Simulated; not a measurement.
## Single-point calculation, with input and output: GaN

System: GaN (36 atoms in the cell).
Method: DFT, PBE, plane waves, PAW, no spin polarisation.

The structure derives from a Materials Project entry. It belongs to a series of runs on one base structure; here: the perfect crystal in a cell of 36 atoms. Figures and captions count atoms from 1; the log counts them from 0 in places.

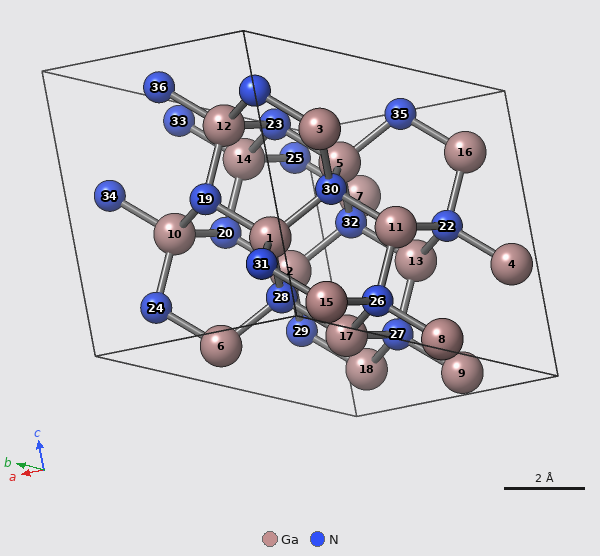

Fig. 1: The structure (ball-and-stick view of the cell of the calculation, seen at an oblique angle; atoms are numbered from 1 in the order of the input).

Input file
```yaml
crystal:
  lattice:
    - [-4.8275562051, 2.7871908745, 5.2431683835]
    - [0.0, -5.5743817491, 5.2431683835]
    - [4.8275562051, 2.7871908745, 5.2431683835]
  atoms:
    - { symbol: Ga, position: [0.3886005086, 0.721933842, 0.3886005086] }
    - { symbol: Ga, position: [0.721933842, 0.3886005086, 0.3886005086] }
    - { symbol: Ga, position: [0.0552671753, 0.721933842, 0.721933842] }
    - { symbol: Ga, position: [0.0552671753, 0.0552671753, 0.3886005086] }
    - { symbol: Ga, position: [0.3886005086, 0.3886005086, 0.721933842] }
    - { symbol: Ga, position: [0.721933842, 0.721933842, 0.0552671753] }
    - { symbol: Ga, position: [0.721933842, 0.0552671753, 0.721933842] }
    - { symbol: Ga, position: [0.0552671753, 0.3886005086, 0.0552671753] }
    - { symbol: Ga, position: [0.3886005086, 0.0552671753, 0.0552671753] }
    - { symbol: Ga, position: [0.7774893975, 0.7774893975, 0.4441560642] }
    - { symbol: Ga, position: [0.1108227308, 0.4441560642, 0.4441560642] }
    - { symbol: Ga, position: [0.4441560642, 0.7774893975, 0.7774893975] }
    - { symbol: Ga, position: [0.4441560642, 0.1108227308, 0.4441560642] }
    - { symbol: Ga, position: [0.7774893975, 0.4441560642, 0.7774893975] }
    - { symbol: Ga, position: [0.1108227308, 0.7774893975, 0.1108227308] }
    - { symbol: Ga, position: [0.1108227308, 0.1108227308, 0.7774893975] }
    - { symbol: Ga, position: [0.4441560642, 0.4441560642, 0.1108227308] }
    - { symbol: Ga, position: [0.7774893975, 0.1108227308, 0.1108227308] }
    - { symbol: "N", position: [0.5141772692, 0.8475106025, 0.5141772692] }
    - { symbol: "N", position: [0.8475106025, 0.5141772692, 0.5141772692] }
    - { symbol: "N", position: [0.1808439358, 0.8475106025, 0.8475106025] }
    - { symbol: "N", position: [0.1808439358, 0.1808439358, 0.5141772692] }
    - { symbol: "N", position: [0.5141772692, 0.5141772692, 0.8475106025] }
    - { symbol: "N", position: [0.8475106025, 0.8475106025, 0.1808439358] }
    - { symbol: "N", position: [0.8475106025, 0.1808439358, 0.8475106025] }
    - { symbol: "N", position: [0.1808439358, 0.5141772692, 0.1808439358] }
    - { symbol: "N", position: [0.5141772692, 0.1808439358, 0.1808439358] }
    - { symbol: "N", position: [0.5697328247, 0.5697328247, 0.2363994914] }
    - { symbol: "N", position: [0.903066158, 0.2363994914, 0.2363994914] }
    - { symbol: "N", position: [0.2363994914, 0.5697328247, 0.5697328247] }
    - { symbol: "N", position: [0.2363994914, 0.903066158, 0.2363994914] }
    - { symbol: "N", position: [0.5697328247, 0.2363994914, 0.5697328247] }
    - { symbol: "N", position: [0.903066158, 0.5697328247, 0.903066158] }
    - { symbol: "N", position: [0.903066158, 0.903066158, 0.5697328247] }
    - { symbol: "N", position: [0.2363994914, 0.2363994914, 0.903066158] }
    - { symbol: "N", position: [0.5697328247, 0.903066158, 0.903066158] }
basis:
  ecutwfc: 420
  xc_grid: 2
kpoints:
  mp_grid: { grid: [1, 1, 1], shift: [0.0, 0.0, 0.0] }
hamiltonian:
  xc: pbe
scf:
  occupations: { method: gaussian, width: 0.01 }
output:
  forces: true
  stress: true
  eigenvalues: true
```

Machine: 4 threads of Intel Xeon (Granite Rapids), 32 GiB of memory available, shared host.

Run as:
```bash
dft run input.yaml --threads 4 --pin off --max-ram 8192MiB --backend cpu --events-out ev --progress --plain --runs-dir out
```

The program's output
```
Engine: dft, x86_64-unknown-linux-gnu
Pseudopotentials: kind: paw
Pseudopotential: Ga, paw, valence charge 13, recommended cutoff 420 eV (normal), Ga.paw
Pseudopotential: N, paw, valence charge 5, recommended cutoff 420 eV (normal), N.paw
Functional definition: PBE
  parameter kappa = 0.804
  parameter beta = 0.06672455060314922
  exchange = pbe_x(kappa = kappa, mu = beta*pi^2/3)
  correlation = pbe_c(beta = beta)
Crystal: 36 atoms, lattice volume = 423.291 Å³
Basis set: ecut = 420 eV, 8267 PW (Γ), exchange–correlation on 108×108×108 points (8 copies of the dense FFT grid, shifted against one another)
Bands: 198, of which v1, the nominal top of the filled ones, is band 162 counted from 1 (161 counted from 0)
Symmetry: 54 space group operations
Space group: P63mc (ITA 186), of the structure as read, at distance tolerance 7.5e-5 Å
k-points: 1
Non-local potential: Ga, projectors of the file, l = 0: 2, l = 1: 2, l = 2: 3, l = 3: 1
Non-local potential: N, projectors of the file, l = 0: 2, l = 1: 2, l = 2: 1
PAW form: soft (Blöchl's): semilocal exchange-correlation on the pseudo side does not see the compensation charge
PAW one-centre angular grid: Ga, 590 points (default); XC on 64 Gauss nodes
PAW one-centre angular grid: N, 110 points (default); XC on 64 Gauss nodes
Initial density: superposition of atomic densities (neutral atoms: chi_scale 0, normalization atom), corrected by the library's trained network
Initial wavefunctions: pseudopotential atomic-orbital guess
Functional: x = pbe(κ = 0.804, μ = 0.2195149727645171), c = pbe(β = 0.06672455060314922)
SCF iter   1: F=—  HF=-75018.877495 eV  |F-HF|=—  |Δ(HF+E_count)|=         —  Δρ=6.63e-3  dr2=1.77e-1  ethr=1.77e-3  ⟨swp⟩=6.0  Hψ=663  notcnv=0  defer=7
preconditioner: auto → Resta (q_TF=auto, 2.609 Å⁻¹)  ε∞=5.0  [insulator: Δε(μ)=1.703 eV  Ē_g=16.313 eV  σ=0.010 eV  W_gap=1.00  n_scr=130 (ndim 8)  ℏωp=32.5 eV  f_vac=0.010  D(μ)=0.00/eV (n_scr^D=0)  ε∞_Penn≈5.0]
SCF iter   2: F=—  HF=-75018.844571 eV  |F-HF|=—  |Δ(HF+E_count)|=   3.29e-2  Δρ=2.79e-3  dr2=2.00e-2  ethr=5.46e-5  ⟨swp⟩=2.0  Hψ=285  notcnv=0  defer=28
SCF iter   3: F=—  HF=-75018.849827 eV  |F-HF|=—  |Δ(HF+E_count)|=   5.26e-3  Δρ=1.25e-3  dr2=5.33e-3  ethr=6.18e-6  ⟨swp⟩=2.0  Hψ=221  notcnv=0  defer=17
automatic band count: iteration 3 solves 187 bands in place of 198: the levels show a gap, and the empty bands left out lie too high to hold charge; the band table lists the bands solved (type scf.n_extra_bands for more)
SCF iter   4: F=—  HF=-75018.854134 eV  |F-HF|=—  |Δ(HF+E_count)|=   4.31e-3  Δρ=3.16e-4  dr2=4.46e-4  ethr=1.65e-6  ⟨swp⟩=2.0  Hψ=340  notcnv=0  defer=17
SCF iter   5: F=—  HF=-75018.854212 eV  |F-HF|=—  |Δ(HF+E_count)|=   7.74e-5  Δρ=1.78e-4  dr2=1.07e-4  ethr=1.38e-7  ⟨swp⟩=2.0  Hψ=340  notcnv=0  defer=17
SCF iter   6: F=—  HF=-75018.854336 eV  |F-HF|=—  |Δ(HF+E_count)|=   1.25e-4  Δρ=4.55e-5  dr2=8.24e-6  ethr=3.31e-8  ⟨swp⟩=2.0  Hψ=327  notcnv=0  defer=17
SCF iter   7: F=—  HF=-75018.854145 eV  |F-HF|=—  |Δ(HF+E_count)|=   1.91e-4  Δρ=1.92e-5  dr2=1.58e-6  ethr=2.54e-9  ⟨swp⟩=2.0  Hψ=332  notcnv=0  defer=17
SCF iter   8: F=-75018.854145 eV  HF=-75018.854145 eV  |F-HF|=5.35e-8  |Δ(HF+E_count)|=   1.11e-9  Δρ=3.83e-6  dr2=4.86e-8  ethr=3.09e-11  ⟨swp⟩=8.0  Hψ=948  notcnv=0
SCF 1 converged in 8 iterations: F = -75018.854145 eV  dr2 = 4.86e-8
  greatest PAW one-centre occupation: 0.995 electrons in one spin orbital (limit 2), on the Ga atom at site 17 (counted from 0), in its partial waves of l = 2
SCF converged after 8 iterations
Free energy (F): -75018.854145 eV
Harris-Foulkes:  -75018.854145 eV  (|F-HF|=5.35e-8)
Internal energy: -75018.854145 eV  (E = F + TS)
E sigma→0 (E₀):  -75018.854145 eV
Fermi energy:    10.210820 eV
--- Per-component energies (eV) ---
  E_band       = -200.284783
  E_kinetic    = 4441.700707
  E_local      = -35568.417250  (includes V_loc(G=0)·N_el)
  E_nonlocal   = 8540.292364
  E_hartree    = 16341.050064
  E_xc         = -2309.241483
  E_vxc        = -2402.793698  (∫ρ·V_xc dr)
  E_paw        = -38177.926250  (= ΣΔE_a)
  E_vpaw       = -7893.170973  (= ΣTr[D̂ρ^β])
  E_aug_tail   = 0.001442  (compensation charges beyond the density's cutoff)
  E_ewald      = -28286.313740
  E_smearing   = -0.000000  (= −TS)
  E_closure    = 0.000000  (closes the sum)
  Σ components = -75018.854145   (vs F -75018.854145, Δ=0.00e0)
--- Forces (eV/Å), atoms counted from 1 ---
  atom   1  Ga     0.00000000     0.00000000    -0.07307977
  atom   2  Ga     0.00000000     0.00000000    -0.07307977
  atom   3  Ga     0.00000000     0.00000000    -0.07307977
  atom   4  Ga     0.00000000     0.00000000    -0.07307977
  atom   5  Ga     0.00000000     0.00000000    -0.07307977
  atom   6  Ga    -0.00000000     0.00000000    -0.07307977
  atom   7  Ga    -0.00000000     0.00000000    -0.07307977
  atom   8  Ga     0.00000000     0.00000000    -0.07307977
  atom   9  Ga     0.00000000     0.00000000    -0.07307977
  atom  10  Ga    -0.00000000     0.00000000    -0.06577649
  atom  11  Ga    -0.00000000     0.00000000    -0.06577649
  atom  12  Ga     0.00000000     0.00000000    -0.06577649
  atom  13  Ga     0.00000000     0.00000000    -0.06577649
  atom  14  Ga     0.00000000     0.00000000    -0.06577649
  atom  15  Ga     0.00000000     0.00000000    -0.06577649
  atom  16  Ga    -0.00000000     0.00000000    -0.06577649
  atom  17  Ga     0.00000000     0.00000000    -0.06577649
  atom  18  Ga     0.00000000     0.00000000    -0.06577649
  atom  19  N     -0.00000000    -0.00000000     0.01284752
  atom  20  N     -0.00000000    -0.00000000     0.01284752
  atom  21  N      0.00000000    -0.00000000     0.01284752
  atom  22  N      0.00000000    -0.00000000     0.01284752
  atom  23  N      0.00000000    -0.00000000     0.01284752
  atom  24  N     -0.00000000    -0.00000000     0.01284752
  atom  25  N     -0.00000000    -0.00000000     0.01284752
  atom  26  N      0.00000000    -0.00000000     0.01284752
  atom  27  N      0.00000000    -0.00000000     0.01284752
  atom  28  N      0.00000000    -0.00000000     0.12599715
  atom  29  N     -0.00000000    -0.00000000     0.12599715
  atom  30  N     -0.00000000    -0.00000000     0.12599715
  atom  31  N      0.00000000    -0.00000000     0.12599715
  atom  32  N     -0.00000000    -0.00000000     0.12599715
  atom  33  N     -0.00000000    -0.00000000     0.12599715
  atom  34  N      0.00000000    -0.00000000     0.12599715
  atom  35  N      0.00000000    -0.00000000     0.12599715
  atom  36  N     -0.00000000    -0.00000000     0.12599715
  max |Σ_I F_I| component: 1.04e-4 eV/Å
--- Stress (GPa, compression-positive) ---
       -0.018089       0.000000       0.000000
        0.000000      -0.018089       0.000000
        0.000000       0.000000      -0.335160
  P = ⅓ Tr σ = -0.1238 GPa (-1.238 kbar)
--- Band table (eV) ---
  k-point 0: bands = ["-6.3906", "-5.6384", "-5.6384", "-5.6384", "-5.6384", "-5.6384", "-5.6384", "-5.6107", "-5.5106", "-5.5106", "-5.5106", "-5.5106", "-5.5106", "-5.5106", "-5.5096", "-5.5096", "-5.5019", "-5.5019", "-4.1990", "-4.1847", "-4.1847", "-4.1817", "-4.1817", "-4.1412", "-4.1412", "-4.1412", "-4.1412", "-4.1412", "-4.1412", "-4.1265", "-4.1265", "-4.0919", "-4.0919", "-4.0919", "-4.0919", "-4.0919", "-4.0919", "-4.0849", "-4.0849", "-4.0849",
      "-4.0849", "-4.0849", "-4.0849", "-4.0194", "-4.0194", "-4.0194", "-4.0194", "-4.0194", "-4.0194", "-3.9974", "-3.9974", "-3.9962", "-3.9962", "-3.9824", "-3.9824", "-3.9817", "-3.9817", "-3.9817", "-3.9817", "-3.9817", "-3.9817", "-3.9724", "-3.9724", "-3.9712", "-3.9712", "-3.9584", "-3.9584", "-3.9452", "-3.9452", "-3.9452", "-3.9452", "-3.9452", "-3.9452", "-3.9261", "-3.9261", "-3.9030", "-3.9030", "-3.9030", "-3.9030", "-3.9030",
      "-3.9030", "-3.8868", "-3.8868", "-3.8739", "-3.8739", "-3.8739", "-3.8739", "-3.8739", "-3.8739", "-3.8695", "-3.8695", "-3.2646", "-3.2646", "-3.2646", "-3.2646", "-3.2646", "-3.2646", "-2.5742", "-2.5660", "-2.5660", "-2.5660", "-2.5660", "-2.5660", "-2.5660", "-2.1431", "-2.1431", "-2.1371", "-2.1371", "2.4528", "3.5961", "3.5961", "3.5961", "3.5961", "3.5961", "3.5961", "4.0657", "4.0657", "4.0732", "4.0732", "4.2449",
      "4.2449", "4.4651", "4.4651", "4.4651", "4.4651", "4.4651", "4.4651", "6.2579", "6.2579", "6.2579", "6.2579", "6.2579", "6.2579", "6.4608", "6.4608", "6.4704", "6.4704", "6.7197", "6.7197", "7.4140", "7.4140", "7.4140", "7.4140", "7.4140", "7.4140", "8.0884", "8.0884", "8.0884", "8.0884", "8.0884", "8.0884", "8.1973", "8.1973", "8.1973", "8.1973", "8.1973", "8.1973", "8.3670", "8.3670", "9.3282",
      "9.3742", "9.3742", "11.0474", "13.3665", "13.6230", "13.6230", "13.6230", "13.6230", "13.6230", "13.6230", "14.4903", "14.4903", "14.7339", "14.7339", "14.7339", "14.7339", "14.7339", "14.7339", "16.4636", "16.4636", "16.4636", "16.4636", "16.4636", "16.4636", "16.8741", "16.8741", "16.8822"]
```

Key numbers

```csv
quantity,value
outcome,converged
space group (tolerance 0.01 Å),P6₃mc (186)
electrons treated,324
free energy,−75018.8541 eV
Fermi energy,10.211 eV
gap on the k-point mesh,1.67 eV
pressure,−0.12 GPa
largest force (length of the vector),0.126 eV/Å
wall time,1.8 s (CPU time 5.7 s)
peak memory,0.6 GiB
```

Notes

Settings chosen away from the usual ones: the perfect crystal in a cell of 36 atoms. These settings are looser than, or depart from, a standard set-up, so the numbers are not reference values for this system. The k-point mesh is coarse (a preliminary or cheap run), so energies and forces are approximate.
